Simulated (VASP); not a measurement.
# VSe2 with PBEsol + U: from relaxation to properties, part 3 of 15

What structure does VSe2 take at this level, and what are its properties? The start is a computed cell from the Materials Project.

VASP 6.6.1, plane waves and PAW; the level of theory is named at each step.

So far, largest spin moment in the PAW sphere (μB): step 2 (magnetic order: ferromagnetic) 1.42; step 3 (magnetic order: antiferromagnetic, q = (0, 0, 1/2)) 1.42.

## 4. Magnetic order: antiferromagnetic, q = (1/2, 1/2, 1/2)

Level of this step: PBEsol, DFT+U (V d 5 eV), spin-polarised from an antiferromagnetic start; plane waves and PAW (V_sv, Se) (VASP).

Next, a pattern with opposite moments, which needs a doubled cell; q is given in the reciprocal vectors of the primitive cell.

Input file INCAR:

```
SYSTEM = VSe2
PREC = Accurate
ENCUT = 400
EDIFF = 1E-06
NELM = 100
ISMEAR = 0
SIGMA = 0.05
LREAL = .FALSE.
ALGO = Normal
GGA = PS
NBANDS = 34
ISPIN = 2
MAGMOM = 2 -2 0 0 0 0
LDAU = .TRUE.
LDAUTYPE = 2
LDAUL = 2 -1
LDAUU = 5 0
LDAUJ = 0 0
LDAUPRINT = 1
LASPH = .TRUE.
LMAXMIX = 4
LORBIT = 11
LWAVE = .FALSE.
LCHARG = .FALSE.
KPAR = 8
ISIF = 2
```

Input file POSCAR:

```
VSe2
1.0
    6.8526184432      0.0000000000      0.0000000000
    1.7131546108      2.9672708271      0.0000000000
    3.4263092216      0.0000000000      6.3497077700
V Se
2 4
Direct
    0.0000000000      0.0000000000      0.0000000000
    0.5000000000      0.0000000000      0.0000000000
    0.7873021400      0.3333333300      0.7587290600
    0.2873021400      0.3333333300      0.7587290600
    0.7126978600      0.6666666700      0.2412709400
    0.2126978600      0.6666666700      0.2412709400
```

Input file KPOINTS:

```
Automatic mesh
0
Gamma
8 8 8
0 0 0
```

Potentials, in the order of the species: V_sv and Se (PBE family, release 64).

Run with:

```console
> mpirun -np 8 vasp_std
```

The program printed:

```text
[... set-up lines as in an earlier step ...]
 entering main loop
       N       E                     dE             d eps       ncg     rms          rms(c)
DAV:   1     0.431363585084E+03    0.43136E+03   -0.21975E+04 23536   0.115E+03
DAV:   2    -0.450011125246E+00   -0.43181E+03   -0.41294E+03 23290   0.348E+02
DAV:   3    -0.353991662515E+02   -0.34949E+02   -0.33843E+02 26044   0.901E+01
DAV:   4    -0.362997364800E+02   -0.90057E+00   -0.89602E+00 24454   0.134E+01
DAV:   5    -0.363098994133E+02   -0.10163E-01   -0.10156E-01 24336   0.164E+00    0.299E+01
DAV:   6    -0.390385785510E+02   -0.27287E+01   -0.63316E+01 25220   0.630E+01    0.363E+01
DAV:   7    -0.301773789626E+02    0.88612E+01   -0.69357E+01 24156   0.673E+01    0.122E+01
DAV:   8    -0.293892135290E+02    0.78817E+00   -0.72791E+00 21796   0.136E+01    0.572E+00
DAV:   9    -0.296197649937E+02   -0.23055E+00   -0.26766E+00 22048   0.651E+00    0.318E+00
DAV:  10    -0.298346716285E+02   -0.21491E+00   -0.43915E-01 22564   0.378E+00    0.215E+00
DAV:  11    -0.299675321875E+02   -0.13286E+00   -0.12371E-01 21640   0.261E+00    0.103E+00
DAV:  12    -0.300120821397E+02   -0.44550E-01   -0.37166E-02 22544   0.123E+00    0.702E-01
DAV:  13    -0.300315228569E+02   -0.19441E-01   -0.18194E-02 21184   0.922E-01    0.430E-01
DAV:  14    -0.300405674230E+02   -0.90446E-02   -0.16493E-02 21408   0.777E-01    0.293E-01
DAV:  15    -0.300424139144E+02   -0.18465E-02   -0.22623E-03 22704   0.374E-01    0.144E-01
DAV:  16    -0.300442075639E+02   -0.17936E-02   -0.39619E-03 23070   0.400E-01    0.134E-01
DAV:  17    -0.300451253623E+02   -0.91780E-03   -0.12890E-03 21278   0.238E-01    0.113E-01
DAV:  18    -0.300454968270E+02   -0.37146E-03   -0.37498E-04 22008   0.104E-01    0.105E-01
DAV:  19    -0.300467103759E+02   -0.12135E-02   -0.37906E-03 23322   0.367E-01    0.871E-02
DAV:  20    -0.300481434281E+02   -0.14331E-02   -0.90864E-03 21340   0.545E-01    0.720E-02
DAV:  21    -0.300490024873E+02   -0.85906E-03   -0.45336E-03 21224   0.379E-01    0.552E-02
DAV:  22    -0.300495266136E+02   -0.52413E-03   -0.29203E-03 22396   0.322E-01    0.433E-02
DAV:  23    -0.300497719019E+02   -0.24529E-03   -0.15379E-03 21268   0.220E-01    0.365E-02
DAV:  24    -0.300499116502E+02   -0.13975E-03   -0.86714E-04 21720   0.179E-01    0.227E-02
DAV:  25    -0.300499715476E+02   -0.59897E-04   -0.44511E-04 21296   0.126E-01    0.133E-02
DAV:  26    -0.300499890736E+02   -0.17526E-04   -0.12185E-04 21556   0.631E-02    0.776E-03
DAV:  27    -0.300499947269E+02   -0.56533E-05   -0.70203E-05 21308   0.529E-02    0.555E-03
DAV:  28    -0.300499969798E+02   -0.22528E-05   -0.51841E-06 20496   0.141E-02    0.213E-03
DAV:  29    -0.300499971671E+02   -0.18732E-06   -0.20345E-06 11056   0.937E-03
   1 F= -.30049997E+02 E0= -.30049441E+02  d E =-.111286E-02  mag=    -0.0000
```

It took 2.3 min on 8 MPI ranks of Intel Xeon 6975P-C (Granite Rapids), shared host; peak memory 5.8 GiB; 16 min of CPU time.

OUTCAR, selected parts (step 4):

```text
  LATTYP: Found a body centered orthorhombic cell.
 ALAT       =     3.4263092216
 B/A-ratio  =     1.7320508076
 C/A-ratio  =     3.7064417479

 Subroutine GETGRP returns: Found  4 space group operations
 (whereof  4 operations were pure point group operations)

The static configuration has the point symmetry C_2h.

 Found    150 irreducible k-points:

   k-points           NKPTS =    150   k-points in BZ     NKDIM =    150   number of bands    NBANDS=     34

   dimension x,y,z NGX =    48 NGY =   24 NGZ =   48
   dimension x,y,z NGXF=    96 NGYF=   48 NGZF=   96

   ENCUT  =  400.0 eV  29.40 Ry    5.42 a.u.  11.17  5.59 11.77*2*pi/ulx,y,z

   NELECT =      50.0000    total number of electrons

atom =   1  type =  1  l = 2

 onsite density matrix

spin component  1

  0.3419 -0.0598  0.1812 -0.0155 -0.0653
 -0.0598  0.3669 -0.0611 -0.0362 -0.0845
  0.1812 -0.0611  0.7640  0.1058 -0.1046
 -0.0155 -0.0362  0.1058  0.4087 -0.0598
 -0.0653 -0.0845 -0.1046 -0.0598  0.2665

spin component  2

  0.1362  0.0045 -0.0104 -0.1003 -0.0041
  0.0045  0.2283 -0.0024  0.0171 -0.0952
 -0.0104 -0.0024  0.0463  0.0041  0.0060
 -0.1003  0.0171  0.0041  0.2085  0.0045
 -0.0041 -0.0952  0.0060  0.0045  0.1314

 occupancies and eigenvectors

  o =  0.0433  v =  0.0000  0.0000  0.0000  0.0000  0.0000  0.2647 -0.0869  0.9361  0.1506 -0.1528      0.0000  0.0000  0.0000  0.0000  0.0000  0.0000  0.0000  0.0000  0.0000  0.0000
  o =  0.0638  v =  0.0000  0.0000  0.0000  0.0000  0.0000  0.6400 -0.2883 -0.3484  0.4994 -0.3695      0.0000  0.0000  0.0000  0.0000  0.0000  0.0000  0.0000  0.0000  0.0000  0.0000
  o =  0.0762  v =  0.0000  0.0000  0.0000  0.0000  0.0000 -0.4341 -0.4297  0.0000 -0.2481 -0.7519      0.0000  0.0000  0.0000  0.0000  0.0000  0.0000  0.0000  0.0000  0.0000  0.0000
  o =  0.1547  v = -0.4245 -0.4575 -0.0000 -0.2641 -0.7353  0.0000  0.0000  0.0000  0.0000  0.0000      0.0000  0.0000  0.0000  0.0000  0.0000  0.0000  0.0000  0.0000  0.0000  0.0000
  o =  0.2763  v =  0.0000  0.0000  0.0000  0.0000  0.0000 -0.5200 -0.3991  0.0478  0.6913  0.3002      0.0000  0.0000  0.0000  0.0000  0.0000  0.0000  0.0000  0.0000  0.0000  0.0000
  o =  0.2797  v =  0.7500 -0.1225 -0.4358  0.2122 -0.4330  0.0000  0.0000  0.0000  0.0000  0.0000      0.0000  0.0000  0.0000  0.0000  0.0000  0.0000  0.0000  0.0000  0.0000  0.0000
  o =  0.2911  v =  0.0000  0.0000  0.0000  0.0000  0.0000  0.2481 -0.7519 -0.0000 -0.4341  0.4297      0.0000  0.0000  0.0000  0.0000  0.0000  0.0000  0.0000  0.0000  0.0000  0.0000
  o =  0.4063  v = -0.2847 -0.4679 -0.1272  0.8104  0.1644  0.0000  0.0000  0.0000  0.0000  0.0000      0.0000  0.0000  0.0000  0.0000  0.0000  0.0000  0.0000  0.0000  0.0000  0.0000
  o =  0.4201  v =  0.2641 -0.7353  0.0000 -0.4245  0.4575  0.0000  0.0000  0.0000  0.0000  0.0000      0.0000  0.0000  0.0000  0.0000  0.0000  0.0000  0.0000  0.0000  0.0000  0.0000
  o =  0.8872  v = -0.3262  0.1267 -0.8910 -0.2195  0.1883  0.0000  0.0000  0.0000  0.0000  0.0000      0.0000  0.0000  0.0000  0.0000  0.0000  0.0000  0.0000  0.0000  0.0000  0.0000

atom =   2  type =  1  l = 2

 onsite density matrix

spin component  1

spin component  2

 occupancies and eigenvectors

  o =  0.0433  v =  0.2647 -0.0869  0.9361  0.1506 -0.1528  0.0000  0.0000  0.0000  0.0000  0.0000      0.0000  0.0000  0.0000  0.0000  0.0000  0.0000  0.0000  0.0000  0.0000  0.0000
  o =  0.0638  v =  0.6400 -0.2883 -0.3484  0.4994 -0.3695  0.0000  0.0000  0.0000  0.0000  0.0000      0.0000  0.0000  0.0000  0.0000  0.0000  0.0000  0.0000  0.0000  0.0000  0.0000
  o =  0.0762  v = -0.4341 -0.4297  0.0000 -0.2481 -0.7519  0.0000  0.0000  0.0000  0.0000  0.0000      0.0000  0.0000  0.0000  0.0000  0.0000  0.0000  0.0000  0.0000  0.0000  0.0000
  o =  0.1547  v =  0.0000  0.0000  0.0000  0.0000  0.0000 -0.4245 -0.4575 -0.0000 -0.2641 -0.7353      0.0000  0.0000  0.0000  0.0000  0.0000  0.0000  0.0000  0.0000  0.0000  0.0000
  o =  0.2763  v = -0.5200 -0.3991  0.0478  0.6913  0.3002  0.0000  0.0000  0.0000  0.0000  0.0000      0.0000  0.0000  0.0000  0.0000  0.0000  0.0000  0.0000  0.0000  0.0000  0.0000
  o =  0.2797  v =  0.0000  0.0000  0.0000  0.0000  0.0000  0.7500 -0.1225 -0.4358  0.2122 -0.4330      0.0000  0.0000  0.0000  0.0000  0.0000  0.0000  0.0000  0.0000  0.0000  0.0000
  o =  0.2911  v =  0.2481 -0.7519 -0.0000 -0.4341  0.4297  0.0000  0.0000  0.0000  0.0000  0.0000      0.0000  0.0000  0.0000  0.0000  0.0000  0.0000  0.0000  0.0000  0.0000  0.0000
  o =  0.4063  v =  0.0000  0.0000  0.0000  0.0000  0.0000 -0.2847 -0.4679 -0.1272  0.8104  0.1644      0.0000  0.0000  0.0000  0.0000  0.0000  0.0000  0.0000  0.0000  0.0000  0.0000
  o =  0.4201  v =  0.0000  0.0000  0.0000  0.0000  0.0000  0.2641 -0.7353  0.0000 -0.4245  0.4575      0.0000  0.0000  0.0000  0.0000  0.0000  0.0000  0.0000  0.0000  0.0000  0.0000
  o =  0.8872  v =  0.0000  0.0000  0.0000  0.0000  0.0000 -0.3262  0.1267 -0.8910 -0.2195  0.1883      0.0000  0.0000  0.0000  0.0000  0.0000  0.0000  0.0000  0.0000  0.0000  0.0000

 E-fermi :   4.4049

 spin component 1
 k-point     1 :       0.0000    0.0000    0.0000
  band No.  band energies     occupation
    ...
     20       2.7815      1.00000
     21       2.9082      1.00000
     22       3.4885      1.00000
     23       3.9164      1.00000
     24       4.1412      1.00000
     25       5.0353      0.00000
     26       5.2595      0.00000
     27       5.2692      0.00000
     28       5.8486      0.00000
     29       6.1872      0.00000
    ...

 k-point     2 :       0.1250    0.0000    0.0000
  band No.  band energies     occupation
    ...
     20       2.6205      1.00000
     21       2.8378      1.00000
     22       3.4788      1.00000
     23       3.9307      1.00000
     24       4.1435      1.00000
     25       4.7376      0.00000
     26       4.9398      0.00000
     27       5.4671      0.00000
     28       5.8959      0.00000
     29       6.2673      0.00000
    ...

 k-point     3 :       0.1250    0.0000    0.1250
  band No.  band energies     occupation
    ...
     20       2.7600      1.00000
     21       2.9948      1.00000
     22       3.4956      1.00000
     23       3.8695      1.00000
     24       4.1485      1.00000
     25       4.7554      0.00000
     26       4.9100      0.00000
     27       5.4811      0.00000
     28       5.8741      0.00000
     29       6.2485      0.00000
    ...

 k-point     4 :       0.2500    0.0000    0.0000
  band No.  band energies     occupation
    ...
     21       2.6799      1.00000
     22       3.4641      1.00000
     23       3.7384      1.00000
     24       4.0700      1.00000
     25       4.3371      0.97234
     26       4.4305      0.23443
     27       5.6341      0.00000
     28       5.9389      0.00000
     29       6.4709      0.00000
     30       6.9112      0.00000
    ...

  Total        1.8691018      1.0988035      1.6827850     -0.6670979     -0.2460173      0.4266694
  in kB       23.1940213     13.6352509     20.8819826     -8.2781380     -3.0528728      5.2946178
  external PRESSURE =      19.2370849 kB  Pullay stress =       0.0000000 kB

  energy-cutoff  :      400.00
  volume of cell :      129.11
      direct lattice vectors                 reciprocal lattice vectors
     6.852618443  0.000000000  0.000000000     0.145929619 -0.084252505 -0.078743781
     1.713154611  2.967270827  0.000000000     0.000000000  0.337010020  0.000000000
     3.426309222  0.000000000  6.349707770     0.000000000  0.000000000  0.157487563

 POSITION                                       TOTAL-FORCE (eV/Angst)
 -----------------------------------------------------------------------------------
      0.00000      0.00000      0.00000         0.000000     -0.000000     -0.000000
      3.42631      0.00000      0.00000         0.000000     -0.000000     -0.000000
      8.56577      0.98909      4.81771        -0.054127      0.031250     -0.335772
      5.13946      0.98909      4.81771        -0.054127      0.031250     -0.335772
      6.85262      1.97818      1.53200         0.054127     -0.031250      0.335772
      3.42631      1.97818      1.53200         0.054127     -0.031250      0.335772
 -----------------------------------------------------------------------------------
    total drift:                                0.000000      0.000000      0.000000

  FREE ENERGIE OF THE ION-ELECTRON SYSTEM (eV)
  ---------------------------------------------------
  free  energy   TOTEN  =       -30.0499971671 eV

  energy  without entropy=      -30.0488843060  energy(sigma->0) =      -30.04944074

 total charge
# of ion       s       p       d       tot
------------------------------------------
    1        2.256   6.229   2.874  11.358
    2        2.256   6.229   2.874  11.358
    3        1.478   2.346   0.041   3.865
    4        1.478   2.346   0.041   3.865
    5        1.478   2.346   0.041   3.865
    6        1.478   2.346   0.041   3.865
--------------------------------------------------
tot         10.424  21.841   5.911  38.177

 magnetization (x)
# of ion       s       p       d       tot
------------------------------------------
    1        0.013   0.013   1.392   1.418
    2       -0.013  -0.013  -1.392  -1.418
    3        0.001   0.060  -0.002   0.059
    4       -0.001  -0.060   0.002  -0.059
    5       -0.001  -0.060   0.002  -0.059
    6        0.001   0.060  -0.002   0.059
--------------------------------------------------
tot          0.000   0.000  -0.000  -0.000

[... 6 further parts left out ...]
```

Numbers from this step:

* SCF cycles: 29
* irreducible k-points: 150
* symmetry operations: 4
* free energy (TOTEN): -30.05 eV
* energy at zero smearing: -30.05 eV
* Fermi energy: 4.405 eV
* pressure: 1.924 GPa

Spin moment in the PAW sphere by atom:

```csv
atom,spin moment in the PAW sphere (μB)
V1,1.42
V2,-1.42
Se3,0.06
Se4,-0.06
Se5,-0.06
Se6,0.06
```

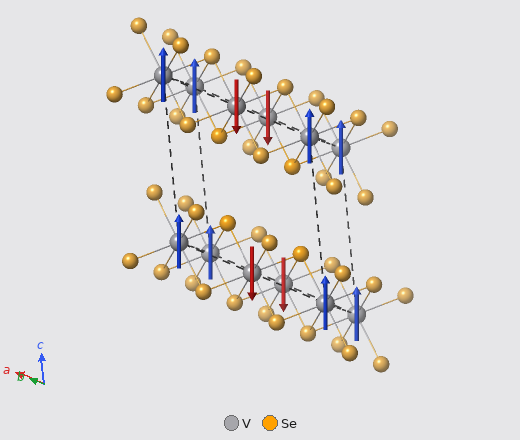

Spin moment in the PAW sphere as arrows, the longest 1.42 μB. Up and down stand for the sign. Arrows give size and sign along the axis of quantisation, drawn up and down the page. The two directions have two colours. Some periodic images of atoms are drawn too.

Force by atom:

```csv
atom,x (eV/Å),y (eV/Å),z (eV/Å),size
V1,0.000,0.000,0.000,0.000
V2,0.000,0.000,0.000,0.000
Se3,-0.054,0.031,-0.336,0.342
Se4,-0.054,0.031,-0.336,0.342
Se5,0.054,-0.031,0.336,0.342
Se6,0.054,-0.031,0.336,0.342
```

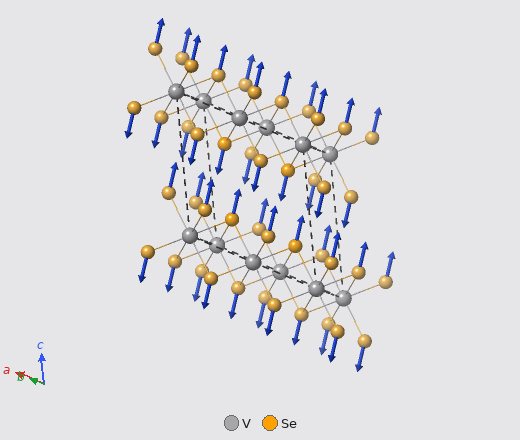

Force as arrows, the longest 0.342 eV/Å. Some periodic images of atoms are drawn too.

The energy lies -1.4 meV an atom from the first pattern. The run ends antiferromagnetic with a largest moment of 1.42 μB, and the mesh shows no gap.

(Part 3 of 15 ends here.)

[Lines on the potential files, build, host, timing and source positions are cut from VASP's logs without a mark.]

[Logs are printed without paths, hosts, clocks, repeated set-up lines and the standing remarks that a program may print on its own settings, such as how far it seeks lower states.]

[Hosts, paths, dates, database ids (printed as entryN), source tags and the programs' standing remarks are cut or masked in the printed files.]

[A measured line is paired with the nearest computed mode of its activity, which favours agreement.]

[In band tables of VASP the shares of atoms and orbitals are scaled to a sum of 1 inside the atoms' spheres.]
